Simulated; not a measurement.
# An interface of Ta on Au, part 2 of 2

The task, for Au: strain Ta to the base's plane, then build the interface, and read its line-up and energy.

DFT PBE, scalar-relativistic, plane waves, PAW. The steps go on from the part before.

## 6. The interface relaxed

The COD cell was measured well above room temperature, so it is larger than a cold one.

Contents of input.yaml:

```yaml
crystal:
  lattice:
    - [2.9402049242, 0.0, 0.0]
    - [-1.4701024621, 2.5462921567, 0.0]
    - [14.6814992691, 8.4763675551, 19.4475869999]
  atoms:
    - { symbol: Au, position: [0.4954934448, 0.2477467224, 0.0257101305] }
    - { symbol: Au, position: [0.3403002097, 0.1701501048, 0.1491530681] }
    - { symbol: Au, position: [0.1851069746, 0.0925534873, 0.2725960056] }
    - { symbol: Au, position: [0.0299137395, 0.0149568697, 0.3960389432] }
    - { symbol: Ta, position: [0.0299137395, 0.0149568697, 0.5210389432] }
    - { symbol: Ta, position: [0.1851069746, 0.0925534873, 0.6475960056] }
    - { symbol: Ta, position: [0.3403002097, 0.1701501048, 0.7741530681] }
    - { symbol: Ta, position: [0.4954934448, 0.2477467224, 0.9007101305] }
basis:
  ecutwfc: 420
kpoints:
  mp_grid: { grid: [12, 12, 2] }
hamiltonian:
  xc: pbe
scf:
  occupations: { method: gaussian, width: 0.1 }
output:
  forces: true
  stress: true
  eigenvalues: true
  populations: true
relax:
  adjacent_minimum: "off"
  f_tol: 0.02
  max_steps: 70
  cell: { fix: [a, b, gamma], stress_tol: 0.15 }
```

Started as:

```console
$ dft run input.yaml --threads 1 --pin off --max-ram 2560MiB --backend cpu --events-out ev --progress --plain --runs-dir out
```

Standard output:

```text
Warning: RAYON_NUM_THREADS=1 ignored (pool sized by the plan → 1); use --threads N
Engine: dft, aarch64-unknown-linux-gnu
Pseudopotentials: kind: paw
Pseudopotential: Au, paw, valence charge 19, recommended cutoff 420 eV (normal), Au.paw
Pseudopotential: Ta, paw, valence charge 13, recommended cutoff 420 eV (normal), Ta.paw
Functional definition: PBE
  parameter kappa = 0.804
  parameter beta = 0.06672455060314922
  exchange = pbe_x(kappa = kappa, mu = beta*pi^2/3)
  correlation = pbe_c(beta = beta)
Crystal: 8 atoms, lattice volume = 145.597 Å³
Basis set: ecut = 420 eV, 2799 PW (Γ), exchange–correlation on 40×40×360 points (8 copies of the dense FFT grid, shifted against one another)
Bands: 77, of which v1, the nominal top of the filled ones, is band 64 counted from 1 (63 counted from 0)
Symmetry: 4 space group operations
Space group: C2/m (ITA 12), of the structure as read, at distance tolerance 5.3e-5 Å
k-points: 86 of 288
Non-local potential: Au, projectors of the file, l = 0: 3, l = 1: 2, l = 2: 2, l = 3: 1
Non-local potential: Ta, projectors of the file, l = 0: 3, l = 1: 2, l = 2: 2, l = 3: 1
PAW form: soft (Blöchl's): semilocal exchange-correlation on the pseudo side does not see the compensation charge
PAW one-centre angular grid: Au, 590 points (default); XC on 64 Gauss nodes
PAW one-centre angular grid: Ta, 590 points (default); XC on 64 Gauss nodes
Initial density: superposition of atomic densities (neutral atoms: chi_scale 0, normalization atom), corrected by the library's trained network
Initial wavefunctions: pseudopotential atomic-orbital guess
Functional: x = pbe(κ = 0.804, μ = 0.2195149727645171), c = pbe(β = 0.06672455060314922)
SCF iter   1: F=—  HF=-92326.186563 eV  |F-HF|=—  |Δ(HF+E_count)|=         —  Δρ=1.21e-2  dr2=8.12e0  ethr=1.77e-3  ⟨swp⟩=4.9  Hψ=20282  notcnv=0  defer=52
preconditioner: auto → Kerker (q_TF=auto, 2.670 Å⁻¹)  [metal: Δε(μ)=0.011 eV  Ē_g=6.157 eV  σ=0.100 eV  W_gap=0.06  n_scr=52 (ndim 8)  ℏωp=24.6 eV  f_vac=0.000  D(μ)=5.54/eV (n_scr^D=52)]
SCF iter   2: F=—  HF=-92326.100332 eV  |F-HF|=—  |Δ(HF+E_count)|=   8.62e-2  Δρ=6.77e-3  dr2=3.39e0  ethr=1.77e-3  ⟨swp⟩=1.0  Hψ=7654  notcnv=0  defer=59
SCF iter   3: F=—  HF=-92326.041873 eV  |F-HF|=—  |Δ(HF+E_count)|=   5.85e-2  Δρ=1.48e-3  dr2=1.01e-1  ethr=1.77e-3  ⟨swp⟩=1.0  Hψ=6158  notcnv=0  defer=59
SCF iter   4: F=—  HF=-92326.038871 eV  |F-HF|=—  |Δ(HF+E_count)|=   3.00e-3  Δρ=4.04e-4  dr2=8.69e-3  ethr=7.89e-5  ⟨swp⟩=1.0  Hψ=7619  notcnv=0  defer=121
SCF iter   5: F=—  HF=-92326.038609 eV  |F-HF|=—  |Δ(HF+E_count)|=   2.63e-4  Δρ=1.32e-4  dr2=2.64e-4  ethr=6.79e-6  ⟨swp⟩=1.0  Hψ=6157  notcnv=0  defer=121
SCF iter   6: F=—  HF=-92326.038605 eV  |F-HF|=—  |Δ(HF+E_count)|=   3.42e-6  Δρ=3.24e-5  dr2=4.69e-6  ethr=2.06e-7  ⟨swp⟩=1.2  Hψ=6178  notcnv=0  defer=121
SCF iter   7: F=—  HF=-92326.038773 eV  |F-HF|=—  |Δ(HF+E_count)|=   1.68e-4  Δρ=9.84e-6  dr2=3.51e-7  ethr=3.67e-9  ⟨swp⟩=2.1  Hψ=9062  notcnv=0  defer=126
SCF iter   8: F=-92326.038773 eV  HF=-92326.038773 eV  |F-HF|=5.62e-8  |Δ(HF+E_count)|=   4.01e-8  Δρ=2.51e-6  dr2=6.27e-8  ethr=7.81e-11  ⟨swp⟩=9.4  Hψ=24946  notcnv=0
SCF 1 converged in 8 iterations: F = -92326.038773 eV  dr2 = 6.27e-8
relax step   1: F+E_penalty+E_count = -92326.03877309 eV  Δ(F+E_penalty+E_count) = +0.000e0 eV  max|allowed force component| = 3.866e-1 eV/Å  Δτ_max = 0.0000 Å  P = +0.436 GPa  Ω = 145.597 Å³  fix = [a, b, gamma]  reactions: a -2.228, b +5.046 GPa; gamma +4.200 GPa/rad  (8 SCF iters, dr2 threshold 1.00e-7 eV, accepted)
[... 16 lines left out ...]
relax step   2: F+E_penalty+E_count = -92326.18552380 eV  Δ(F+E_penalty+E_count) = -1.468e-1 eV  max|allowed force component| = 5.483e-1 eV/Å  Δτ_max = 0.1949 Å  P = +3.451 GPa  Ω = 143.477 Å³  energy of the carried Pulay correction = +7.522e-4 eV  fix = [a, b, gamma]  reactions: a +1.362, b +6.019 GPa; gamma +2.689 GPa/rad  (8 SCF iters, dr2 threshold 8.00e-7 eV, accepted)
[... 11 lines left out ...]
relax step   3: F+E_penalty+E_count = -92326.21211535 eV  Δ(F+E_penalty+E_count) = -2.659e-2 eV  max|allowed force component| = 2.134e-1 eV/Å  Δτ_max = 0.0762 Å  P = +1.165 GPa  Ω = 144.947 Å³  energy of the carried Pulay correction = +2.293e-4 eV  fix = [a, b, gamma]  reactions: a -0.729, b +4.717 GPa; gamma +3.144 GPa/rad  (6 SCF iters, dr2 threshold 8.00e-7 eV, accepted)
[... 11 lines left out ...]
relax step   4: F+E_penalty+E_count = -92326.22953358 eV  Δ(F+E_penalty+E_count) = -1.742e-2 eV  max|allowed force component| = 1.303e-2 eV/Å  Δτ_max = 0.0488 Å  P = +1.523 GPa  Ω = 144.618 Å³  energy of the carried Pulay correction = +3.459e-4 eV  fix = [a, b, gamma]  reactions: a -0.246, b +4.839 GPa; gamma +2.935 GPa/rad  (6 SCF iters, dr2 threshold 8.00e-7 eV, accepted)
[... 11 lines left out ...]
relax step   5: F+E_penalty+E_count = -92326.22930395 eV  Δ(F+E_penalty+E_count) = +2.296e-4 eV  max|allowed force component| = 1.276e-2 eV/Å  Δτ_max = 0.0000 Å  P = +1.522 GPa  Ω = 144.618 Å³  fix = [a, b, gamma]  reactions: a -0.246, b +4.838 GPa; gamma +2.936 GPa/rad  stress off target by 4.02e-2 GPa on what of the cell is left free  SCF on the basis re-selected at this cell (its energy is not comparable with the rows above)  (6 SCF iters)
basis re-selected at this cell: Δ(F+E_penalty+E_count) = +2.296e-4 eV, ΔP = -0.001 GPa vs the last step (what re-selecting the basis moved, of the pressure what is left beyond the Pulay correction that the steps carried, after the strain that the cell walked since its last selection, with what the two solves' SCF thresholds leave and, on support functions, any second-order correction that the steps lacked; it is no measure of the basis error at this ecutwfc). This SCF's stress stands 4.02e-2 GPa from its target on what of the cell is left free (relax.cell.stress_tol is 1.50e-1 GPa) and its largest allowed force component is 1.28e-2 eV/Å (relax.f_tol is 2.00e-2 eV/Å): within both
SCF converged after 6 iterations
Free energy (F): -92326.229304 eV
Harris-Foulkes:  -92326.229304 eV  (|F-HF|=5.82e-11)
Internal energy: -92326.201728 eV  (E = F + TS)
E sigma→0 (E₀):  -92326.215516 eV
Entropy (-TS):   -0.027575 eV (-3.447 meV/atom)
Fermi energy:    19.069120 eV
--- Per-component energies (eV) ---
  E_band       = -1357.390672
  E_kinetic    = 3879.126443
  E_local      = -15358.101300  (includes V_loc(G=0)·N_el)
  E_nonlocal   = 352.712901
  E_hartree    = 6790.589740
  E_xc         = -1785.491166
  E_vxc        = -1916.610534  (∫ρ·V_xc dr)
  E_paw        = -72411.505943  (= ΣΔE_a)
  E_vpaw       = -1895.704410  (= ΣTr[D̂ρ^β])
  E_aug_tail   = 0.006161  (compensation charges beyond the density's cutoff)
  E_ewald      = -13793.538566
  E_smearing   = -0.027575  (= −TS)
  E_closure    = -0.000000  (closes the sum)
  Σ components = -92326.229304   (vs F -92326.229304, Δ=0.00e0)
--- Forces (eV/Å), atoms counted from 1 ---
  atom   1  Au     0.01009465     0.00582815    -0.00415947
  atom   2  Au    -0.00098844    -0.00057068     0.01276088
  atom   3  Au     0.00098844     0.00057068    -0.01276088
  atom   4  Au    -0.01009465    -0.00582815     0.00415947
  atom   5  Ta     0.01123124     0.00648436     0.01190937
  atom   6  Ta     0.00018560     0.00010715    -0.00609796
  atom   7  Ta    -0.00018560    -0.00010715     0.00609796
  atom   8  Ta    -0.01123124    -0.00648436    -0.01190937
  max |Σ_I F_I| component: 1.73e-18 eV/Å
--- Stress (GPa, compression-positive) ---
        0.421031      -3.248706       0.044375
       -3.248706       4.172313       0.025620
        0.044375       0.025620      -0.027824
  P = ⅓ Tr σ = 1.5218 GPa (15.218 kbar)
--- Band table (eV; the first three rows and the last of 86) ---
  k-point 0: bands = ["-86.7057", "-86.7057", "-86.1499", "-86.1463", "-48.5758", "-48.5756", "-48.2452", "-48.1907", "-38.2186", "-38.2182", "-38.0448", "-38.0448", "-38.0328", "-38.0328", "-37.6420", "-37.5650", "-37.5354", "-37.5350", "-37.5239", "-37.5237", "-15.4642", "-15.3246", "-14.8797", "-14.6413", "-14.6360", "-14.5999", "-14.5996", "-14.4085", "-14.3468", "-14.3184", "-14.2763", "-14.2082", "9.8774", "10.3323", "11.1000", "11.8154", "12.0887", "12.3619", "13.0441", "13.9560", "14.4174", "14.4182", "14.4193", "14.4200", "14.5063", "14.6565", "14.7981", "14.7993", "14.8031", "14.8036", "15.5107", "15.5652", "15.5800", "15.6772", "15.6908", "16.1798", "16.1879", "16.7683", "16.7826", "17.0509", "18.1517", "18.3069", "18.4680", "19.2407", "19.5045", "19.7964", "19.9456", "20.1734", "20.2918", "20.3926", "20.4929", "20.8095", "20.8674", "21.9597", "22.3855", "22.6580", "23.1940"]
[... 3 lines left out ...]
--- Relaxed structure (4 steps of the walk, 4 accepted, 1 SCFs on fresh bases) ---
  F+E_penalty+E_count = -92326.22930395 eV   max|allowed force component| = 1.276e-2 eV/Å   (the final SCF, on the basis selected at the relaxed cell)
  cell:  # Å, volume = 144.6183 Å³
    - [2.93979208471783, -0.00023835299144066313, -0.0492690383042485]
    - [-1.4701024621046344, 2.5462921566973247, 3.78395413728954e-12]
    - [14.3528672846457, 8.286631790404927, 18.999772367860558]
  atoms:
    - { symbol: Au, position: [0.4613344540807339, 0.23066722701536707, 0.021604260359250938] }
    - { symbol: Au, position: [0.32993233698504765, 0.16496616846752382, 0.14761919080579733] }
    - { symbol: Au, position: [0.19547484731495257, 0.0977374236324764, 0.27412988289420265] }
    - { symbol: Au, position: [0.06407273021926585, 0.03203636508463337, 0.40014481334074903] }
    - { symbol: Ta, position: [-0.03307506448596165, -0.01653753226798016, 0.5205014051087914] }
    - { symbol: Ta, position: [0.16365877151022712, 0.08182938573011356, 0.6475656415305148] }
    - { symbol: Ta, position: [0.36174841278977254, 0.18087420636988671, 0.7741834321694852] }
    - { symbol: Ta, position: [0.5584822487859613, 0.27924112436798154, 0.9012476685912088] }
--- Löwdin populations: 8 sites ---
  site symbol       q [e]
     0     Au     18.7137
     1     Au     18.8952
     2     Au     18.8952
     3     Au     18.7137
     4     Ta     12.9662
     5     Ta     12.8921
     6     Ta     12.8921
     7     Ta     12.9662
  spilling = 0.008324 (of n_electrons = 128.000000)
```

Run time: 3.7 min. Hardware: 1 thread of Arm Neoverse V2, shared host; peak memory 0.88 GiB.

Step by step:

| step | energy from step 1 (eV/cell) | largest force component (eV/Å) | pressure (GPa) | volume (Å³) |
| --- | --- | --- | --- | --- |
| 1 | 0.0000 | 0.3866 | 0.44 | 145.60 |
| 2 | -0.1468 | 0.5483 | 3.45 | 143.48 |
| 3 | -0.1733 | 0.2134 | 1.17 | 144.95 |
| 4 | -0.1908 | 0.0130 | 1.52 | 144.62 |
| 5 | -0.1905 | 0.0128 | 1.52 | 144.62 |

Step 1 is the start. Step 5 repeats the geometry before it on a plane-wave basis chosen anew for that cell, so its energy need not be comparable with the rows above.

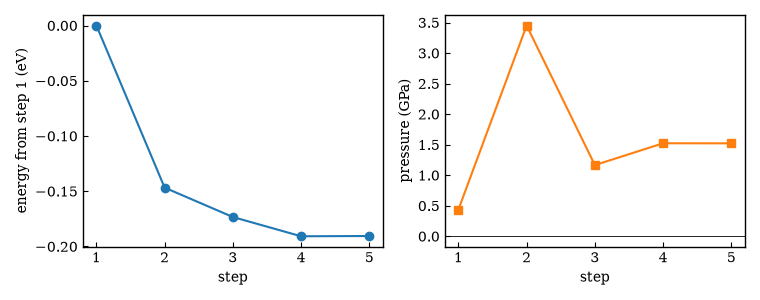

Energy and pressure along the relaxation.

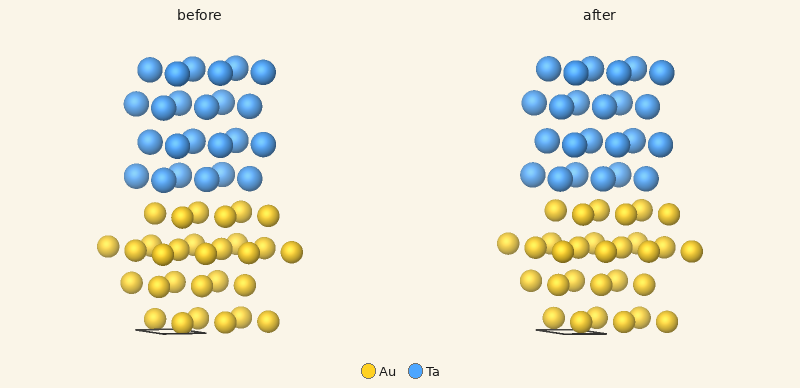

Before and after, at one scale.

|  | before | after | change |
| --- | --- | --- | --- |
| a (Å) | 2.940 | 2.940 | 0.0 % |
| b (Å) | 2.940 | 2.940 | 0.0 % |
| c (Å) | 25.799 | 25.212 | -2.3 % |
| β (°) | 55.31 | 56.18 | +1.6 % |
| volume (Å³/atom) | 18.20 | 18.08 | -0.7 % |
| shortest distance (Å) | 2.867 | 2.854 | -0.5 % |
| space group (0.01 Å) | C2/m | C2/m | same |

Forces and stress were held to the start's 4 operations: a distortion of lower symmetry was not tested.

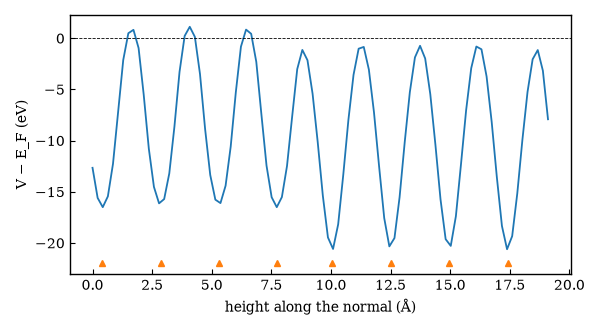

Plane-averaged electrostatic potential energy of an electron across the stack, counted from the Fermi level; triangles mark the atomic planes.

By site:

| atom | Löwdin electrons |
| --- | --- |
| Au1 | 18.71 |
| Au2 | 18.90 |
| Au3 | 18.90 |
| Au4 | 18.71 |
| Ta5 | 12.97 |
| Ta6 | 12.89 |
| Ta7 | 12.89 |
| Ta8 | 12.97 |

The Löwdin counts miss 1.07 of the 128 electrons, which the atomic orbitals do not span, so they are no charges.

The plane's vectors are held, so a pressure remains.

## 7. What the interface gives

| quantity | value |
| --- | --- |
| distance across the interface (one of the two) | 2.32 Å |
| slope of the mean potential in base and film | 0.000, 0.000 eV/Å |

## 8. Results

What follows sums up all 2 parts.

| quantity | value |
| --- | --- |
| strain of the film in the plane (xx, yy) | -1.5 %, -1.5 % |
| strain energy of the film | -140 meV/atom (negative: the film found a lower structure, or the meshes differ) |

**Reading.** Strained to the base's plane, the film's bulk left its structure, so no offsets or interface energies are read from this stack. Spin-orbit coupling is left out for Au, Ta.
